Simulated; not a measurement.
**C2HSi (doublet): one geometry, many settings at distance C2–Si3 = 1.380 Å**

What do other methods and options give for C2HSi (doublet) at this geometry, and how long do they take?

Computed with an electronic-structure code, Gaussian basis. Level: the settings change from run to run.

21 further runs of the same task are left out: 16 that didn't finish, 5 set aside as unsound or not needed.

**1. What is computed**

The geometry derives from a PBE0/def2-TZVP stationary point (not a proven minimum). One bond is set to the value named and the two fragments are kept rigid.

4 atoms, charge 0, spin multiplicity 2.

Atoms are counted from 1 here; the program's logs count them from 0.

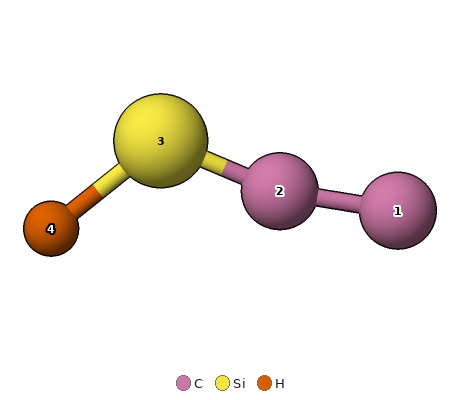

The structure; carbon pink, silicon yellow, hydrogen orange; atoms are numbered from 1 in the order of the file.

**2. BCCD/STO-3G**

in.yaml

```yaml
crystal:
  periodic: [false, false, false]
  atoms:
    - {symbol: C, position_ang: [0.000000, -0.013741, 1.748997]}
    - {symbol: C, position_ang: [0.000000, 0.110609, 0.477952]}
    - {symbol: Si, position_ang: [0.000000, -0.081948, -0.888548]}
    - {symbol: H, position_ang: [0.000000, 1.129139, -1.777781]}
basis:
  gaussian: {orbitals: STO-3G}
magnetization: {spin_polarized: false, initial_magnetization: 1}
hamiltonian: {xc: {name: PBE}}
correlation: {method: bccd, electrons: valence}
```

The run is started by

```bash
> dft run in.yaml --threads 1 --pin off --events-out ev --progress --plain --max-ram 2393MiB
```

What it wrote, cut to the lines that bear on the results:

```text
Functional definition: PBE
  name "PBE"
  cite "Perdew, Burke & Ernzerhof, Phys. Rev. Lett. 77, 3865 (1996) doi:10.1103/PhysRevLett.77.3865"
  parent pbe
[...]
245 factors; integrals over basis functions are off by at most 2.9e-5 eV
[...]
mean field -9833.28350297 eV, -361.3665034953 hartree, gradient 1.2e-6 eV, S^2 0.750000; 2 other end points of the search recorded, 0 dependent functions left out
[...]
7 core orbitals not correlated: weight in the atoms' cores, before any rotation towards them, 0.999 or more for the frozen orbitals, at most 0.000 for the correlated occupied ones
reference -9812.53837200 eV, -360.6041339938 hartree; 7, 6 occupied and 6, 7 virtual orbitals, 245 factors
second order -4.43421072 eV of doubles, -0.33803056 eV of singles
cycle   1  -4.66119444 eV  change    1.0e-1 eV  update   1.1e-1
[...]
cycle  16  -5.05955640 eV  change    6.1e-6 eV  update   8.0e-6
Total energy: -9817.59792840 eV, -360.7900692619 hartree
```

Run time: 1.7 s. Hardware: 1 thread of Arm Neoverse V2, shared host.

From the report: correlation -5.0596 eV; largest double amplitude 0.09.

**3. MRCISD+Q(relaxed)(7,6)/6-31G**

in.yaml: that of step 2 with these lines changed.

```diff
@@ -8,5 +8,6 @@
 basis:
-  gaussian: {orbitals: STO-3G}
+  gaussian: {orbitals: 6-31G, fitting: {mean_field: def2-universal-jkfit}}
 magnetization: {spin_polarized: false, initial_magnetization: 1}
-hamiltonian: {xc: {name: PBE}}
-correlation: {method: bccd, electrons: valence}
+correlation: {method: fic_mrcisd_q_relaxed, electrons: valence, active_space: {window: {electrons: 7, orbitals: 6}, states: [{multiplicity: 2, weights: [0.5, 0.5, 1]}, {multiplicity: 4, weights: [1]}]}}
+accuracy: high
+scf: {lower_state_search: full}
```

Same command.

What it wrote:

```text
Functional definition: HF
  name "HF"
  cite "Fock, Z. Phys. 61, 126 (1930) doi:10.1007/BF01340294"
  parent pbe
  exchange = exact_x
  correlation = 0
296 factors; integrals over basis functions are off by at most 8.3e-2 eV
mean field evaluation 1: about -9925.6408 eV, gradient 2.6e1 eV
mean field evaluation 2: about -9926.9816 eV, gradient 1.6e1 eV
mean field evaluation 4: about -9927.9506 eV, gradient 1.4e0 eV
mean field evaluation 8: about -9927.9800 eV, gradient 2.3e-6 eV
mean field evaluation 16: about -9927.9800 eV, gradient 1.9e-4 eV
mean field evaluation 32: about -9777.6398 eV, gradient 1.7e2 eV
mean field evaluation 64: about -9927.9690 eV, gradient 7.9e-1 eV
mean field -9927.98000537 eV, -364.8465357706 hartree, gradient 1.9e-8 eV, S^2 0.750000; 8 other end points of the search recorded, 0 dependent functions left out
reference -9927.98000537 eV, -364.8465357706 hartree; 14, 13 occupied and 19, 20 virtual orbitals, 296 factors
state -9929.19712887 eV, -364.8912642345 hartree
state -9927.33078501 eV, -364.8226773627 hartree
state -9926.68241695 eV, -364.7988502761 hartree
contracted CI cycle   1: correlation 0.00000000 eV, 0.0000000000 hartree, residual 1.64e1 eV
contracted CI cycle   2: correlation -4.18858650 eV, -0.1539277147 hartree, residual 3.67e0 eV
contracted CI cycle   3: correlation -4.43990071 eV, -0.1631633415 hartree, residual 1.43e0 eV
contracted CI cycle   4: correlation -4.47026481 eV, -0.1642792016 hartree, residual 7.30e-1 eV
contracted CI cycle   5: correlation -4.47933322 eV, -0.1646124595 hartree, residual 2.88e-1 eV
contracted CI cycle   6: correlation -4.48078445 eV, -0.1646657913 hartree, residual 1.26e-1 eV
contracted CI cycle   7: correlation -4.48107118 eV, -0.1646763286 hartree, residual 6.34e-2 eV
contracted CI cycle   8: correlation -4.48114468 eV, -0.1646790294 hartree, residual 2.71e-2 eV
contracted CI cycle   9: correlation -4.48116102 eV, -0.1646796301 hartree, residual 1.13e-2 eV
contracted CI cycle  10: correlation -4.48116397 eV, -0.1646797383 hartree, residual 4.94e-3 eV
contracted CI cycle  11: correlation -4.48116454 eV, -0.1646797595 hartree, residual 2.38e-3 eV
contracted CI cycle  12: correlation -4.48116468 eV, -0.1646797645 hartree, residual 1.14e-3 eV
contracted CI cycle  13: correlation -4.48116471 eV, -0.1646797656 hartree, residual 5.03e-4 eV
contracted CI cycle  14: correlation -4.48116471 eV, -0.1646797658 hartree, residual 2.51e-4 eV
contracted CI cycle  15: correlation -4.48116471 eV, -0.1646797658 hartree, residual 1.30e-4 eV
contracted CI cycle  16: correlation -4.48116472 eV, -0.1646797658 hartree, residual 5.78e-5 eV
contracted CI cycle  17: correlation -4.48116472 eV, -0.1646797658 hartree, residual 2.40e-5 eV
contracted CI cycle  18: correlation -4.48116472 eV, -0.1646797658 hartree, residual 1.06e-5 eV
contracted CI cycle  19: correlation -4.48116472 eV, -0.1646797658 hartree, residual 4.24e-6 eV
state -9929.19712887 eV, -364.8912642345 hartree; corrected -9934.09675117 eV, -365.0713220327 hartree
contracted CI cycle   1: correlation 0.00000000 eV, 0.0000000000 hartree, residual 1.61e1 eV
contracted CI cycle   2: correlation -4.17333098 eV, -0.1533670847 hartree, residual 3.50e0 eV
contracted CI cycle   3: correlation -4.42272152 eV, -0.1625320179 hartree, residual 1.35e0 eV
contracted CI cycle   4: correlation -4.45541971 eV, -0.1637336542 hartree, residual 5.81e-1 eV
contracted CI cycle   5: correlation -4.46332661 eV, -0.1640242275 hartree, residual 2.72e-1 eV
contracted CI cycle   6: correlation -4.46503301 eV, -0.1640869367 hartree, residual 1.44e-1 eV
contracted CI cycle   7: correlation -4.46555349 eV, -0.1641060638 hartree, residual 6.33e-2 eV
contracted CI cycle   8: correlation -4.46564873 eV, -0.1641095640 hartree, residual 3.28e-2 eV
contracted CI cycle   9: correlation -4.46566925 eV, -0.1641103179 hartree, residual 1.88e-2 eV
contracted CI cycle  10: correlation -4.46567710 eV, -0.1641106066 hartree, residual 9.33e-3 eV
contracted CI cycle  11: correlation -4.46567928 eV, -0.1641106867 hartree, residual 5.08e-3 eV
contracted CI cycle  12: correlation -4.46568012 eV, -0.1641107176 hartree, residual 3.63e-3 eV
contracted CI cycle  13: correlation -4.46568059 eV, -0.1641107348 hartree, residual 3.30e-3 eV
contracted CI cycle  14: correlation -4.46568104 eV, -0.1641107513 hartree, residual 2.87e-3 eV
contracted CI cycle  15: correlation -4.46568130 eV, -0.1641107609 hartree, residual 1.63e-3 eV
contracted CI cycle  16: correlation -4.46568137 eV, -0.1641107633 hartree, residual 6.96e-4 eV
contracted CI cycle  17: correlation -4.46568138 eV, -0.1641107637 hartree, residual 3.25e-4 eV
contracted CI cycle  18: correlation -4.46568138 eV, -0.1641107638 hartree, residual 1.40e-4 eV
contracted CI cycle  19: correlation -4.46568138 eV, -0.1641107638 hartree, residual 6.54e-5 eV
contracted CI cycle  20: correlation -4.46568138 eV, -0.1641107638 hartree, residual 3.36e-5 eV
contracted CI cycle  21: correlation -4.46568138 eV, -0.1641107638 hartree, residual 1.46e-5 eV
contracted CI cycle  22: correlation -4.46568138 eV, -0.1641107638 hartree, residual 8.04e-6 eV
contracted CI cycle  23: correlation -4.46568138 eV, -0.1641107638 hartree, residual 3.56e-6 eV
state -9927.33078501 eV, -364.8226773627 hartree; corrected -9932.25082042 eV, -365.0034853290 hartree
contracted CI cycle   1: correlation -0.00000000 eV, -0.0000000000 hartree, residual 1.60e1 eV
contracted CI cycle   2: correlation -4.14333023 eV, -0.1522645773 hartree, residual 3.52e0 eV
contracted CI cycle   3: correlation -4.41656649 eV, -0.1623058250 hartree, residual 1.43e0 eV
contracted CI cycle   4: correlation -4.45667365 eV, -0.1637797359 hartree, residual 7.69e-1 eV
contracted CI cycle   5: correlation -4.46931566 eV, -0.1642443212 hartree, residual 4.57e-1 eV
contracted CI cycle   6: correlation -4.47416955 eV, -0.1644226981 hartree, residual 2.86e-1 eV
contracted CI cycle   7: correlation -4.47662350 eV, -0.1645128791 hartree, residual 1.67e-1 eV
contracted CI cycle   8: correlation -4.47751618 eV, -0.1645456847 hartree, residual 1.16e-1 eV
contracted CI cycle   9: correlation -4.47790345 eV, -0.1645599167 hartree, residual 7.78e-2 eV
contracted CI cycle  10: correlation -4.47808146 eV, -0.1645664583 hartree, residual 4.57e-2 eV
contracted CI cycle  11: correlation -4.47813814 eV, -0.1645685412 hartree, residual 2.62e-2 eV
contracted CI cycle  12: correlation -4.47815789 eV, -0.1645692671 hartree, residual 1.50e-2 eV
contracted CI cycle  13: correlation -4.47816353 eV, -0.1645694742 hartree, residual 1.00e-2 eV
contracted CI cycle  14: correlation -4.47816568 eV, -0.1645695535 hartree, residual 5.71e-3 eV
contracted CI cycle  15: correlation -4.47816642 eV, -0.1645695804 hartree, residual 2.75e-3 eV
contracted CI cycle  16: correlation -4.47816659 eV, -0.1645695867 hartree, residual 1.20e-3 eV
contracted CI cycle  17: correlation -4.47816662 eV, -0.1645695879 hartree, residual 4.75e-4 eV
contracted CI cycle  18: correlation -4.47816663 eV, -0.1645695881 hartree, residual 1.86e-4 eV
contracted CI cycle  19: correlation -4.47816663 eV, -0.1645695881 hartree, residual 9.70e-5 eV
contracted CI cycle  20: correlation -4.47816663 eV, -0.1645695881 hartree, residual 5.25e-5 eV
contracted CI cycle  21: correlation -4.47816663 eV, -0.1645695881 hartree, residual 2.83e-5 eV
contracted CI cycle  22: correlation -4.47816663 eV, -0.1645695881 hartree, residual 1.30e-5 eV
contracted CI cycle  23: correlation -4.47816663 eV, -0.1645695881 hartree, residual 5.86e-6 eV
contracted CI cycle  24: correlation -4.47816663 eV, -0.1645695881 hartree, residual 3.09e-6 eV
state -9926.68241695 eV, -364.7988502761 hartree; corrected -9931.66374564 eV, -364.9819107287 hartree
state -9927.53588315 eV, -364.8302145803 hartree
contracted CI cycle   1: correlation 0.00000000 eV, 0.0000000000 hartree, residual 1.60e1 eV
contracted CI cycle   2: correlation -4.24477537 eV, -0.1559926175 hartree, residual 3.57e0 eV
contracted CI cycle   3: correlation -4.52493502 eV, -0.1662882948 hartree, residual 1.54e0 eV
contracted CI cycle   4: correlation -4.57381489 eV, -0.1680845969 hartree, residual 7.52e-1 eV
contracted CI cycle   5: correlation -4.58647761 eV, -0.1685499432 hartree, residual 3.28e-1 eV
contracted CI cycle   6: correlation -4.58900770 eV, -0.1686429226 hartree, residual 1.29e-1 eV
contracted CI cycle   7: correlation -4.58939962 eV, -0.1686573252 hartree, residual 4.82e-2 eV
contracted CI cycle   8: correlation -4.58944783 eV, -0.1686590968 hartree, residual 2.11e-2 eV
contracted CI cycle   9: correlation -4.58945742 eV, -0.1686594493 hartree, residual 8.35e-3 eV
contracted CI cycle  10: correlation -4.58945919 eV, -0.1686595146 hartree, residual 3.39e-3 eV
contracted CI cycle  11: correlation -4.58945947 eV, -0.1686595248 hartree, residual 1.44e-3 eV
contracted CI cycle  12: correlation -4.58945952 eV, -0.1686595267 hartree, residual 6.92e-4 eV
contracted CI cycle  13: correlation -4.58945953 eV, -0.1686595271 hartree, residual 3.03e-4 eV
contracted CI cycle  14: correlation -4.58945954 eV, -0.1686595271 hartree, residual 1.40e-4 eV
contracted CI cycle  15: correlation -4.58945954 eV, -0.1686595272 hartree, residual 6.29e-5 eV
contracted CI cycle  16: correlation -4.58945954 eV, -0.1686595272 hartree, residual 2.86e-5 eV
contracted CI cycle  17: correlation -4.58945954 eV, -0.1686595272 hartree, residual 1.25e-5 eV
contracted CI cycle  18: correlation -4.58945954 eV, -0.1686595272 hartree, residual 5.45e-6 eV
contracted CI cycle  19: correlation -4.58945954 eV, -0.1686595272 hartree, residual 2.43e-6 eV
contracted CI cycle  20: correlation -4.58945954 eV, -0.1686595272 hartree, residual 8.96e-7 eV
state -9927.53588315 eV, -364.8302145803 hartree; corrected -9932.69512675 eV, -365.0198132854 hartree
state -9929.19544949 eV, -364.8912025184 hartree
state -9927.17607673 eV, -364.8169919382 hartree
state -9926.75281826 eV, -364.8014374763 hartree
contracted CI cycle   1: correlation -0.00000000 eV, -0.0000000000 hartree, residual 1.65e1 eV
contracted CI cycle   2: correlation -4.18776217 eV, -0.1538974212 hartree, residual 3.72e0 eV
contracted CI cycle   3: correlation -4.44501257 eV, -0.1633511990 hartree, residual 1.36e0 eV
contracted CI cycle   4: correlation -4.47351155 eV, -0.1643985173 hartree, residual 6.95e-1 eV
contracted CI cycle   5: correlation -4.48188958 eV, -0.1647064043 hartree, residual 2.71e-1 eV
contracted CI cycle   6: correlation -4.48319968 eV, -0.1647545494 hartree, residual 1.19e-1 eV
contracted CI cycle   7: correlation -4.48345634 eV, -0.1647639815 hartree, residual 5.00e-2 eV
contracted CI cycle   8: correlation -4.48350460 eV, -0.1647657549 hartree, residual 1.98e-2 eV
contracted CI cycle   9: correlation -4.48351247 eV, -0.1647660441 hartree, residual 7.34e-3 eV
contracted CI cycle  10: correlation -4.48351364 eV, -0.1647660873 hartree, residual 2.75e-3 eV
contracted CI cycle  11: correlation -4.48351381 eV, -0.1647660936 hartree, residual 1.07e-3 eV
contracted CI cycle  12: correlation -4.48351384 eV, -0.1647660945 hartree, residual 5.46e-4 eV
contracted CI cycle  13: correlation -4.48351384 eV, -0.1647660947 hartree, residual 2.72e-4 eV
contracted CI cycle  14: correlation -4.48351384 eV, -0.1647660948 hartree, residual 1.28e-4 eV
contracted CI cycle  15: correlation -4.48351385 eV, -0.1647660948 hartree, residual 5.62e-5 eV
contracted CI cycle  16: correlation -4.48351385 eV, -0.1647660948 hartree, residual 2.89e-5 eV
contracted CI cycle  17: correlation -4.48351385 eV, -0.1647660948 hartree, residual 1.25e-5 eV
contracted CI cycle  18: correlation -4.48351385 eV, -0.1647660948 hartree, residual 5.48e-6 eV
state -9929.19544949 eV, -364.8912025184 hartree; corrected -9934.09124369 eV, -365.0711196365 hartree
contracted CI cycle   1: correlation -0.00000000 eV, -0.0000000000 hartree, residual 1.64e1 eV
contracted CI cycle   2: correlation -4.28587761 eV, -0.1575030971 hartree, residual 3.61e0 eV
contracted CI cycle   3: correlation -4.54766945 eV, -0.1671237699 hartree, residual 1.36e0 eV
contracted CI cycle   4: correlation -4.58221393 eV, -0.1683932562 hartree, residual 6.08e-1 eV
contracted CI cycle   5: correlation -4.59065651 eV, -0.1687035153 hartree, residual 2.87e-1 eV
contracted CI cycle   6: correlation -4.59261976 eV, -0.1687756634 hartree, residual 1.54e-1 eV
contracted CI cycle   7: correlation -4.59320190 eV, -0.1687970566 hartree, residual 7.46e-2 eV
contracted CI cycle   8: correlation -4.59333210 eV, -0.1688018413 hartree, residual 4.73e-2 eV
contracted CI cycle   9: correlation -4.59338296 eV, -0.1688037101 hartree, residual 2.52e-2 eV
contracted CI cycle  10: correlation -4.59340396 eV, -0.1688044819 hartree, residual 1.81e-2 eV
contracted CI cycle  11: correlation -4.59341590 eV, -0.1688049209 hartree, residual 1.40e-2 eV
contracted CI cycle  12: correlation -4.59342381 eV, -0.1688052113 hartree, residual 1.08e-2 eV
contracted CI cycle  13: correlation -4.59342774 eV, -0.1688053557 hartree, residual 6.11e-3 eV
contracted CI cycle  14: correlation -4.59342875 eV, -0.1688053932 hartree, residual 2.80e-3 eV
contracted CI cycle  15: correlation -4.59342892 eV, -0.1688053992 hartree, residual 1.29e-3 eV
contracted CI cycle  16: correlation -4.59342895 eV, -0.1688054005 hartree, residual 5.65e-4 eV
contracted CI cycle  17: correlation -4.59342896 eV, -0.1688054008 hartree, residual 2.49e-4 eV
contracted CI cycle  18: correlation -4.59342896 eV, -0.1688054009 hartree, residual 1.18e-4 eV
contracted CI cycle  19: correlation -4.59342896 eV, -0.1688054009 hartree, residual 5.22e-5 eV
contracted CI cycle  20: correlation -4.59342896 eV, -0.1688054009 hartree, residual 2.52e-5 eV
contracted CI cycle  21: correlation -4.59342896 eV, -0.1688054009 hartree, residual 1.34e-5 eV
contracted CI cycle  22: correlation -4.59342896 eV, -0.1688054009 hartree, residual 7.05e-6 eV
contracted CI cycle  23: correlation -4.59342896 eV, -0.1688054009 hartree, residual 3.06e-6 eV
state -9927.17607673 eV, -364.8169919382 hartree; corrected -9932.24958279 eV, -365.0034398469 hartree
contracted CI cycle   1: correlation 0.00000000 eV, 0.0000000000 hartree, residual 1.65e1 eV
contracted CI cycle   2: correlation -4.52571235 eV, -0.1663168611 hartree, residual 3.96e0 eV
contracted CI cycle   3: correlation -4.86982196 eV, -0.1789626562 hartree, residual 1.99e0 eV
contracted CI cycle   4: correlation -4.93903523 eV, -0.1815061968 hartree, residual 1.05e0 eV
contracted CI cycle   5: correlation -4.96113852 eV, -0.1823184778 hartree, residual 4.82e-1 eV
contracted CI cycle   6: correlation -4.96661967 eV, -0.1825199064 hartree, residual 2.21e-1 eV
contracted CI cycle   7: correlation -4.96781667 eV, -0.1825638954 hartree, residual 9.47e-2 eV
contracted CI cycle   8: correlation -4.96804598 eV, -0.1825723222 hartree, residual 4.35e-2 eV
contracted CI cycle   9: correlation -4.96809488 eV, -0.1825741195 hartree, residual 2.44e-2 eV
contracted CI cycle  10: correlation -4.96811024 eV, -0.1825746839 hartree, residual 1.38e-2 eV
contracted CI cycle  11: correlation -4.96811474 eV, -0.1825748491 hartree, residual 8.82e-3 eV
contracted CI cycle  12: correlation -4.96811659 eV, -0.1825749172 hartree, residual 4.73e-3 eV
contracted CI cycle  13: correlation -4.96811720 eV, -0.1825749394 hartree, residual 2.51e-3 eV
contracted CI cycle  14: correlation -4.96811735 eV, -0.1825749453 hartree, residual 1.18e-3 eV
contracted CI cycle  15: correlation -4.96811739 eV, -0.1825749465 hartree, residual 5.02e-4 eV
contracted CI cycle  16: correlation -4.96811739 eV, -0.1825749467 hartree, residual 2.06e-4 eV
contracted CI cycle  17: correlation -4.96811739 eV, -0.1825749467 hartree, residual 9.86e-5 eV
contracted CI cycle  18: correlation -4.96811739 eV, -0.1825749467 hartree, residual 5.28e-5 eV
contracted CI cycle  19: correlation -4.96811739 eV, -0.1825749467 hartree, residual 2.46e-5 eV
contracted CI cycle  20: correlation -4.96811739 eV, -0.1825749467 hartree, residual 1.18e-5 eV
contracted CI cycle  21: correlation -4.96811739 eV, -0.1825749467 hartree, residual 4.87e-6 eV
contracted CI cycle  22: correlation -4.96811739 eV, -0.1825749467 hartree, residual 2.01e-6 eV
contracted CI cycle  23: correlation -4.96811739 eV, -0.1825749467 hartree, residual 7.52e-7 eV
state -9926.75281826 eV, -364.8014374763 hartree; corrected -9932.39366838 eV, -365.0087348947 hartree
state -9927.47675824 eV, -364.8280417797 hartree
contracted CI cycle   1: correlation 0.00000000 eV, 0.0000000000 hartree, residual 1.63e1 eV
contracted CI cycle   2: correlation -4.36192980 eV, -0.1602979636 hartree, residual 3.63e0 eV
contracted CI cycle   3: correlation -4.63548736 eV, -0.1703510186 hartree, residual 1.52e0 eV
contracted CI cycle   4: correlation -4.68249775 eV, -0.1720786183 hartree, residual 6.45e-1 eV
contracted CI cycle   5: correlation -4.69125207 eV, -0.1724003336 hartree, residual 2.75e-1 eV
contracted CI cycle   6: correlation -4.69285626 eV, -0.1724592866 hartree, residual 1.10e-1 eV
contracted CI cycle   7: correlation -4.69314258 eV, -0.1724698086 hartree, residual 4.56e-2 eV
contracted CI cycle   8: correlation -4.69319044 eV, -0.1724715676 hartree, residual 1.78e-2 eV
contracted CI cycle   9: correlation -4.69319880 eV, -0.1724718749 hartree, residual 7.56e-3 eV
contracted CI cycle  10: correlation -4.69320032 eV, -0.1724719306 hartree, residual 3.52e-3 eV
contracted CI cycle  11: correlation -4.69320061 eV, -0.1724719413 hartree, residual 1.63e-3 eV
contracted CI cycle  12: correlation -4.69320068 eV, -0.1724719437 hartree, residual 7.08e-4 eV
contracted CI cycle  13: correlation -4.69320069 eV, -0.1724719441 hartree, residual 2.76e-4 eV
contracted CI cycle  14: correlation -4.69320069 eV, -0.1724719442 hartree, residual 1.25e-4 eV
contracted CI cycle  15: correlation -4.69320069 eV, -0.1724719442 hartree, residual 4.62e-5 eV
contracted CI cycle  16: correlation -4.69320069 eV, -0.1724719442 hartree, residual 1.75e-5 eV
contracted CI cycle  17: correlation -4.69320069 eV, -0.1724719442 hartree, residual 6.52e-6 eV
contracted CI cycle  18: correlation -4.69320069 eV, -0.1724719442 hartree, residual 2.42e-6 eV
contracted CI cycle  19: correlation -4.69320069 eV, -0.1724719442 hartree, residual 1.05e-6 eV
state -9927.47675824 eV, -364.8280417797 hartree; corrected -9932.70338559 eV, -365.0201167923 hartree
state -9929.19544949 eV, -364.8912025184 hartree; corrected -9934.09124369 eV, -365.0711196365 hartree
state -9927.17607673 eV, -364.8169919382 hartree; corrected -9932.24958279 eV, -365.0034398469 hartree
state -9926.75281826 eV, -364.8014374763 hartree; corrected -9932.39366838 eV, -365.0087348947 hartree
state -9927.47675824 eV, -364.8280417797 hartree; corrected -9932.70338559 eV, -365.0201167923 hartree
WARN: the results are in doubt because another end's mean lies 0.022 eV lower, and its corrected mean 0.245 eV higher
Total energy: -9932.75582240 eV, -365.0220438096 hartree
In doubt: another end's mean lies 0.022 eV lower, and its corrected mean 0.245 eV higher
```

Run time: 7 s. Hardware: 1 thread of Arm Neoverse V2, shared host.

From the report: 152 determinants; active occupations (of the averaged states) 1.96, 1.87, 1.46, 0.90, 0.71, 0.10. The program marks this result as in doubt; its last lines say why.

(Continued in part 2 of 2.)
